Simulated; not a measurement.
ZnSe$_{2}$: single-point calculation

ZnSe$_{2}$ (Pbca, 12 atoms in the cell), computed with DFT PBE, scalar-relativistic, plane waves, PAW, PAW set soft_1, no spin polarisation.

The structure derives from a Materials Project entry. Figures and captions count atoms from 1; the log counts them from 0 in places.

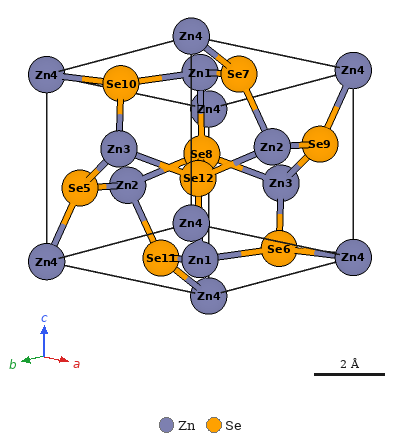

**Figure 1.** The input geometry (ball-and-stick view of the cell of the calculation, seen at an oblique angle; atoms are numbered from 1 in the order of the input).

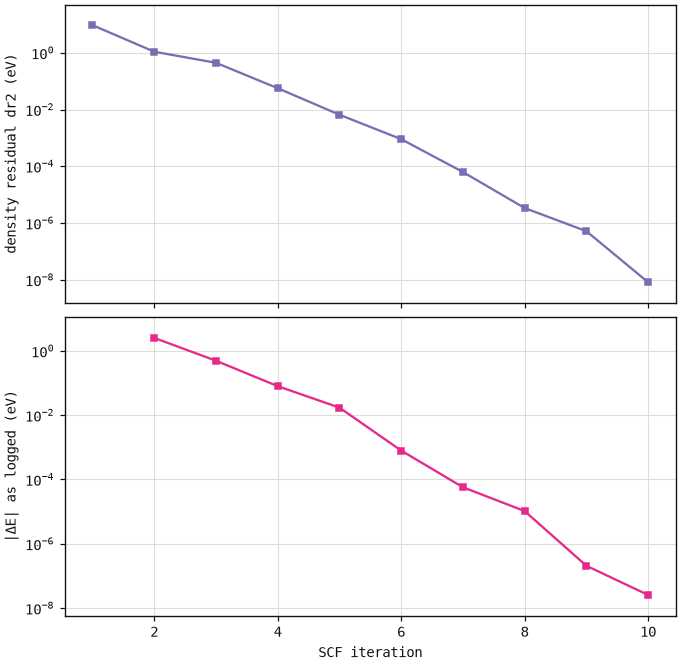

**Figure 2.** Convergence of the self-consistent field: density residual dr2 and size of the energy change against the SCF iteration. The residual falls at every step.

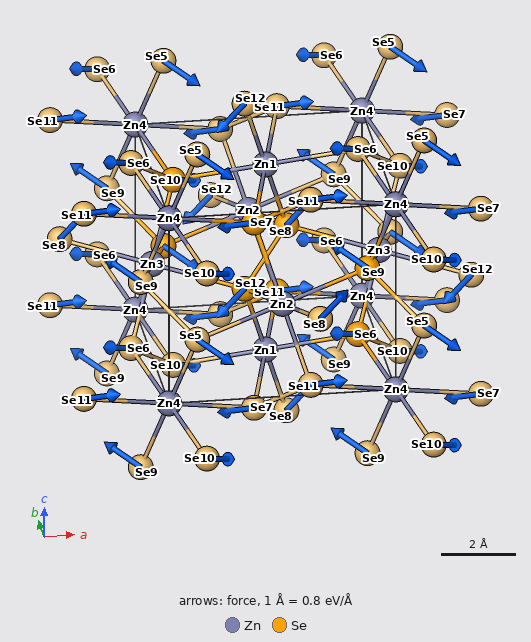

**Figure 3.** Forces on the atoms as blue arrows (ball-and-stick view of the cell of the calculation, seen at an oblique angle; neighbours outside the cell are drawn fainter; atoms are numbered from 1 in the order of the input). The largest act on all 8 Se atoms (1.05 eV/Å). The geometry is not a stationary point of this energy.

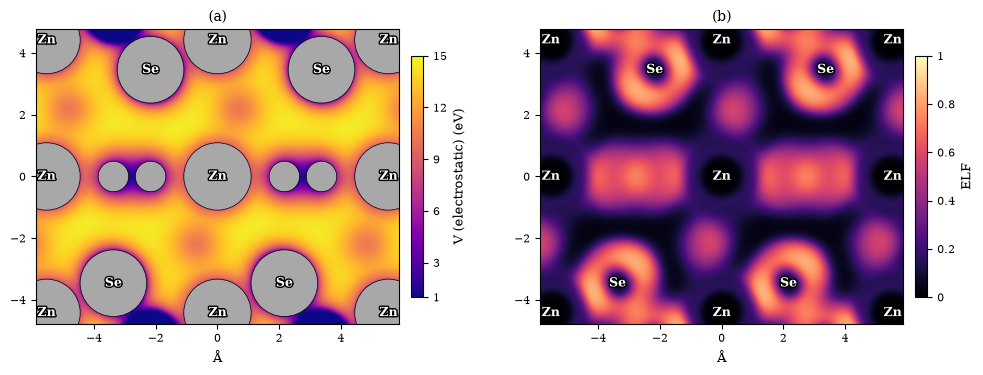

**Figure 4.** (a) electrostatic potential energy of an electron; (b) electron localisation function on the (011̄) plane of the conventional cell. Grey discs, where drawn, cover atomic cores. Zn–Se (2.37 Å): the ELF is about 0.60 at the midpoint. Outside the cores the potential energy rises away from the atoms and is highest about 2.0 Å from the nearest atoms; outside the discs it spans about 13 eV, and its zero is arbitrary. In a PAW calculation such maps are meaningful between the atoms, not at the nuclei.

These pictures come from the run below.

Input file
```yaml
crystal:
  lattice:
    - [6.250594408, 0.0, 0.0]
    - [0.0, 6.250594408, 0.0]
    - [0.0, 0.0, 5.5405268832]
  atoms:
    - { symbol: Zn, position: [0.5, 0.5, 0.0] }
    - { symbol: Zn, position: [0.5, 0.0, 0.5] }
    - { symbol: Zn, position: [0.0, 0.5, 0.5] }
    - { symbol: Zn, position: [0.0, 0.0, 0.0] }
    - { symbol: Se, position: [0.108628966, 0.891371034, 0.391371034] }
    - { symbol: Se, position: [0.891371034, 0.391371034, 0.108628966] }
    - { symbol: Se, position: [0.391371034, 0.108628966, 0.891371034] }
    - { symbol: Se, position: [0.608628966, 0.608628966, 0.608628966] }
    - { symbol: Se, position: [0.891371034, 0.108628966, 0.608628966] }
    - { symbol: Se, position: [0.108628966, 0.608628966, 0.891371034] }
    - { symbol: Se, position: [0.608628966, 0.891371034, 0.108628966] }
    - { symbol: Se, position: [0.391371034, 0.391371034, 0.391371034] }
basis:
  ecutwfc: 520.0
kpoints:
  mp_grid: { grid: [6, 6, 6] }
hamiltonian:
  xc: pbe
  pseudopotentials: { kind: paw, paw: { folder: soft_1 } }
scf:
  occupations: { method: gaussian, width: 0.05 }
output:
  forces: true
  stress: true
  eigenvalues: true
  write_density: true
  write_potential: true
  elf: true
  volumetric_format: npy
```

Run as:
```bash
dft run input.yaml --threads 4 --pin off --max-ram 8192MiB --backend cpu --events-out ev --progress --plain --runs-dir out
```

Output
```
Engine: dft, x86_64-unknown-linux-gnu
Pseudopotentials: kind: paw
Pseudopotential: Zn, paw, valence charge 12, recommended cutoff 420 eV (normal), [file]
Pseudopotential: Se, paw, valence charge 16, recommended cutoff 420 eV (normal), [file]
Functional definition: PBE
  parameter kappa = 0.804
  parameter beta = 0.06672455060314922
  exchange = pbe_x(kappa = kappa, mu = beta*pi^2/3)
  correlation = pbe_c(beta = beta)
Crystal: 12 atoms, lattice volume = 216.468 Å³
Basis set: ecut = 520 eV, 5817 PW (Γ), exchange–correlation on 96×96×90 points (8 copies of the dense FFT grid, shifted against one another)
Bands: 106, of which v1, the nominal top of the filled ones, is band 88 counted from 1 (87 counted from 0)
Symmetry: 8 space group operations
Space group: Pbca (ITA 61), of the structure as read, at distance tolerance 6.0e-5 Å
k-points: 64 of 216
Non-local potential: Zn, projectors of the file, l = 0: 2, l = 1: 2, l = 2: 3, l = 3: 1
Non-local potential: Se, projectors of the file, l = 0: 2, l = 1: 2, l = 2: 3, l = 3: 1
PAW form: soft (Blöchl's): semilocal exchange-correlation on the pseudo side does not see the compensation charge
PAW one-centre angular grid: Zn, 590 points (default); XC on 64 Gauss nodes
PAW one-centre angular grid: Se, 590 points (default); XC on 64 Gauss nodes
Initial density: superposition of atomic densities (chi_scale 0.1, normalization cell, long waves kept (reshape's long-wave potential 0.00 eV rms))
Initial wavefunctions: pseudopotential atomic-orbital guess
Functional: x = pbe(κ = 0.804, μ = 0.2195149727645171), c = pbe(β = 0.06672455060314922)
SCF iter   1: F=—  HF=-57033.469959 eV  |F-HF|=—  |Δ(HF+E_count)|=         —  Δρ=7.56e-2  dr2=9.41e0  ethr=3.10e-3  ⟨swp⟩=6.0  Hψ=26782  notcnv=0  defer=55
preconditioner: auto → Resta (q_TF=auto, 2.636 Å⁻¹)  ε∞=4.9  [insulator: Δε(μ)=1.099 eV  Ē_g=12.522 eV  σ=0.050 eV  W_gap=1.00  n_scr=72 (ndim 8)  ℏωp=24.7 eV  f_vac=0.000  D(μ)=0.00/eV (n_scr^D=0)  ε∞_Penn≈4.9]
SCF iter   2: F=—  HF=-57030.929317 eV  |F-HF|=—  |Δ(HF+E_count)|=    2.54e0  Δρ=2.22e-2  dr2=1.09e0  ethr=3.10e-3  ⟨swp⟩=2.7  Hψ=10922  notcnv=0  defer=766
SCF iter   3: F=—  HF=-57030.434433 eV  |F-HF|=—  |Δ(HF+E_count)|=   4.95e-1  Δρ=1.46e-2  dr2=4.43e-1  ethr=6.17e-4  ⟨swp⟩=2.0  Hψ=9046  notcnv=0  defer=766
SCF iter   4: F=—  HF=-57030.354291 eV  |F-HF|=—  |Δ(HF+E_count)|=   8.01e-2  Δρ=7.14e-3  dr2=5.64e-2  ethr=2.52e-4  ⟨swp⟩=3.0  Hψ=9580  notcnv=0  defer=766
SCF iter   5: F=—  HF=-57030.371450 eV  |F-HF|=—  |Δ(HF+E_count)|=   1.72e-2  Δρ=2.20e-3  dr2=6.55e-3  ethr=3.20e-5  ⟨swp⟩=2.0  Hψ=10677  notcnv=0  defer=791
SCF iter   6: F=—  HF=-57030.370656 eV  |F-HF|=—  |Δ(HF+E_count)|=   7.94e-4  Δρ=7.93e-4  dr2=9.04e-4  ethr=3.72e-6  ⟨swp⟩=2.5  Hψ=9502  notcnv=0  defer=791
SCF iter   7: F=—  HF=-57030.370714 eV  |F-HF|=—  |Δ(HF+E_count)|=   5.74e-5  Δρ=1.78e-4  dr2=6.27e-5  ethr=5.14e-7  ⟨swp⟩=2.0  Hψ=11625  notcnv=0  defer=791
SCF iter   8: F=—  HF=-57030.370724 eV  |F-HF|=—  |Δ(HF+E_count)|=   1.04e-5  Δρ=4.00e-5  dr2=3.37e-6  ethr=3.57e-8  ⟨swp⟩=2.0  Hψ=11625  notcnv=0  defer=791
SCF iter   9: F=—  HF=-57030.370724 eV  |F-HF|=—  |Δ(HF+E_count)|=   2.07e-7  Δρ=2.17e-5  dr2=5.15e-7  ethr=1.91e-9  ⟨swp⟩=2.0  Hψ=11625  notcnv=0  defer=791
SCF iter  10: F=-57030.370724 eV  HF=-57030.370724 eV  |F-HF|=5.86e-9  |Δ(HF+E_count)|=   2.55e-8  Δρ=2.15e-6  dr2=8.17e-9  ethr=5.68e-11  ⟨swp⟩=15.8  Hψ=53156  notcnv=0
SCF 1 converged in 10 iterations: F = -57030.370724 eV  dr2 = 8.17e-9
  Residual-converged pass: ⟨swp⟩=1.0  Hψ=7058  notcnv=0  max |occ|·‖R‖ = 7.0e-9 eV (tolerance 1.0e-8 eV)  dr2=8.17e-9  dr2_onsite=1.33e-9  max |Δocc| = 6.9e-40
  greatest PAW one-centre occupation: 1.000 electrons in one spin orbital (limit 2), on the Se atom at site 10 (counted from 0), in its partial waves of l = 2
SCF converged after 10 iterations
Free energy (F): -57030.370724 eV
Harris-Foulkes:  -57030.370724 eV  (|F-HF|=5.86e-9)
Internal energy: -57030.370724 eV  (E = F + TS)
E sigma→0 (E₀):  -57030.370724 eV
Fermi energy:    12.014962 eV
--- Per-component energies (eV) ---
  E_band       = -2527.930535
  E_kinetic    = 1501.415925
  E_local      = -26317.637866  (includes V_loc(G=0)·N_el)
  E_nonlocal   = 454.866650
  E_hartree    = 12984.539627
  E_xc         = -1006.862899
  E_vxc        = -944.014602  (∫ρ·V_xc dr)
  E_paw        = -24635.393309  (= ΣΔE_a)
  E_vpaw       = -3191.642510  (= ΣTr[D̂ρ^β])
  E_aug_tail   = 0.000400  (compensation charges beyond the density's cutoff)
  E_ewald      = -20011.299252
  E_smearing   = -0.000000  (= −TS)
  E_closure    = 0.000000  (closes the sum)
  Σ components = -57030.370724   (vs F -57030.370724, Δ=0.00e0)
--- Forces (eV/Å), atoms counted from 1 ---
  atom   1  Zn     0.00000000     0.00000000     0.00000000
  atom   2  Zn    -0.00000000     0.00000000     0.00000000
  atom   3  Zn     0.00000000     0.00000000     0.00000000
  atom   4  Zn    -0.00000000    -0.00000000     0.00000000
  atom   5  Se     0.72205076    -0.66357192    -0.36232303
  atom   6  Se    -0.72205076    -0.66357192     0.36232303
  atom   7  Se    -0.72205076     0.66357192    -0.36232303
  atom   8  Se     0.72205076     0.66357192     0.36232303
  atom   9  Se    -0.72205076     0.66357192     0.36232303
  atom  10  Se     0.72205076     0.66357192    -0.36232303
  atom  11  Se     0.72205076    -0.66357192     0.36232303
  atom  12  Se    -0.72205076    -0.66357192    -0.36232303
  max |Σ_I F_I| component: 0.00e0 eV/Å
--- Stress (GPa, compression-positive) ---
       14.520691       0.000000       0.000000
        0.000000      14.805722       0.000000
        0.000000       0.000000      26.046543
  P = ⅓ Tr σ = 18.4577 GPa (184.577 kbar)
--- Band table (eV; the first three rows and the last of 64) ---
  k-point 0: bands = ["-37.1088", "-37.1088", "-37.1082", "-37.1079", "-37.0087", "-37.0084", "-37.0082", "-37.0081", "-36.9875", "-36.9870", "-36.9867", "-36.9862", "-36.9853", "-36.9845", "-36.9842", "-36.9840", "-36.9690", "-36.9689", "-36.9688", "-36.9688", "-36.9479", "-36.9479", "-36.9477", "-36.9476", "-36.8064", "-36.8062", "-36.8061", "-36.8054", "-36.8052", "-36.8046", "-36.8042", "-36.8033", "-36.8018", "-36.8018", "-36.8014", "-36.8014", "-36.8012", "-36.8004", "-36.8002", "-36.7995", "-5.2258", "-3.9596", "-3.8976", "-3.5858", "-1.3872", "-1.3189", "-0.8152", "-0.3363", "3.4797", "3.6122", "3.6248", "3.8056", "3.8133", "3.8920", "3.9266", "3.9274", "4.1613", "4.1725", "4.1808", "4.1815", "4.2260", "4.2421", "4.2441", "4.2600", "4.2792", "4.3182", "4.3324", "4.3333", "5.2895", "5.3184", "5.4296", "5.5826", "5.6468", "5.6696", "5.9428", "6.0781", "6.4233", "6.6331", "6.9526", "7.0688", "7.8559", "8.0914", "8.5210", "10.5187", "10.6606", "10.7808", "11.0489", "11.6118", "12.4185", "13.8832", "14.0475", "14.1593", "14.1803", "15.1624", "15.3299", "15.8883", "16.4853", "16.8104", "16.9524", "17.2726", "17.4161", "17.8842", "18.1100", "18.3130", "18.4903", "18.8428"]
  k-point 1: bands = ["-37.1088", "-37.1087", "-37.1082", "-37.1079", "-37.0087", "-37.0084", "-37.0082", "-37.0081", "-36.9874", "-36.9870", "-36.9867", "-36.9862", "-36.9853", "-36.9845", "-36.9842", "-36.9841", "-36.9690", "-36.9689", "-36.9688", "-36.9688", "-36.9479", "-36.9479", "-36.9477", "-36.9476", "-36.8063", "-36.8061", "-36.8061", "-36.8055", "-36.8051", "-36.8046", "-36.8042", "-36.8034", "-36.8018", "-36.8018", "-36.8015", "-36.8015", "-36.8011", "-36.8004", "-36.8002", "-36.7996", "-5.1341", "-3.9284", "-3.8750", "-3.7138", "-1.3541", "-1.2989", "-0.8904", "-0.4711", "3.6476", "3.6495", "3.7048", "3.7856", "3.8020", "3.8685", "3.9279", "3.9354", "4.1152", "4.1583", "4.1621", "4.1836", "4.2079", "4.2122", "4.2282", "4.2308", "4.2615", "4.2651", "4.3093", "4.3119", "4.8206", "5.0089", "5.0804", "5.2500", "5.7958", "5.8998", "5.9651", "6.5108", "6.7419", "6.8693", "7.3608", "7.6916", "8.0728", "8.1770", "8.2873", "10.3712", "10.8296", "10.9521", "11.0732", "11.3222", "12.7402", "13.1614", "13.6960", "13.9079", "14.6990", "15.3690", "15.4331", "16.0091", "16.0530", "16.7547", "17.1503", "17.4665", "17.4973", "17.5624", "17.6493", "17.9375", "18.3260", "18.6128"]
  k-point 2: bands = ["-37.1086", "-37.1085", "-37.1083", "-37.1081", "-37.0086", "-37.0084", "-37.0083", "-37.0082", "-36.9871", "-36.9869", "-36.9868", "-36.9865", "-36.9851", "-36.9845", "-36.9844", "-36.9844", "-36.9689", "-36.9688", "-36.9688", "-36.9688", "-36.9478", "-36.9478", "-36.9477", "-36.9476", "-36.8062", "-36.8061", "-36.8059", "-36.8055", "-36.8047", "-36.8045", "-36.8043", "-36.8038", "-36.8018", "-36.8017", "-36.8016", "-36.8015", "-36.8008", "-36.8004", "-36.8003", "-36.8000", "-4.8720", "-4.0533", "-3.8606", "-3.8302", "-1.2678", "-1.2240", "-1.0297", "-0.7707", "3.6348", "3.7225", "3.7269", "3.7394", "3.7857", "3.9337", "3.9541", "3.9804", "4.0512", "4.0846", "4.1056", "4.1255", "4.1483", "4.1976", "4.2245", "4.2258", "4.2525", "4.2570", "4.2743", "4.2750", "4.5169", "4.6577", "4.8321", "4.9163", "5.6849", "6.1180", "6.2108", "6.7441", "7.4186", "7.4646", "7.6011", "8.2616", "8.5520", "8.6184", "8.7023", "10.1768", "10.4139", "10.9437", "11.1439", "11.1563", "12.9655", "13.1675", "13.3514", "13.5363", "14.6381", "14.9829", "15.2226", "15.9329", "15.9955", "16.4372", "16.7495", "17.2256", "17.3751", "17.6762", "17.7860", "18.0745", "18.0987", "18.4044"]
  k-point 63: bands = ["-37.1084", "-37.1084", "-37.1084", "-37.1084", "-37.0084", "-37.0084", "-37.0084", "-37.0084", "-36.9869", "-36.9869", "-36.9869", "-36.9869", "-36.9845", "-36.9845", "-36.9845", "-36.9845", "-36.9689", "-36.9689", "-36.9689", "-36.9689", "-36.9477", "-36.9477", "-36.9477", "-36.9477", "-36.8059", "-36.8059", "-36.8059", "-36.8059", "-36.8043", "-36.8043", "-36.8043", "-36.8043", "-36.8018", "-36.8018", "-36.8018", "-36.8018", "-36.8003", "-36.8003", "-36.8003", "-36.8003", "-4.0681", "-4.0681", "-4.0681", "-4.0681", "-1.4191", "-1.4191", "-1.4191", "-1.4191", "3.4843", "3.4843", "3.4843", "3.4843", "3.8063", "3.8063", "3.8063", "3.8063", "4.1871", "4.1871", "4.1871", "4.1871", "4.2459", "4.2459", "4.2459", "4.2459", "4.3038", "4.3038", "4.3038", "4.3038", "5.8778", "5.8778", "5.8778", "5.8778", "6.0239", "6.0239", "6.0239", "6.0239", "8.3756", "8.3756", "8.3756", "8.3756", "9.1534", "9.1534", "9.1534", "9.1534", "9.2764", "9.2764", "9.2764", "9.2764", "12.8939", "12.8939", "12.8939", "12.8939", "14.9216", "14.9216", "14.9216", "14.9216", "16.0801", "16.0801", "16.0801", "16.0801", "18.1532", "18.1532", "18.1532", "18.1532", "18.4997", "18.4997"]
```

Summary

```csv
quantity,value
outcome,converged
space group (tolerance 0.01 Å),Pbca (61)
electrons treated,176
free energy,−57030.3707 eV
Fermi energy,12.015 eV
gap on the k-point mesh,0.81 eV
pressure,18.46 GPa
largest force (length of the vector),1.045 eV/Å
hardware,"4 threads of AMD EPYC (Zen 3), 24 GiB of memory available, shared host"
wall time,41 s (CPU time 2.7 min)
peak memory,1.9 GiB
```
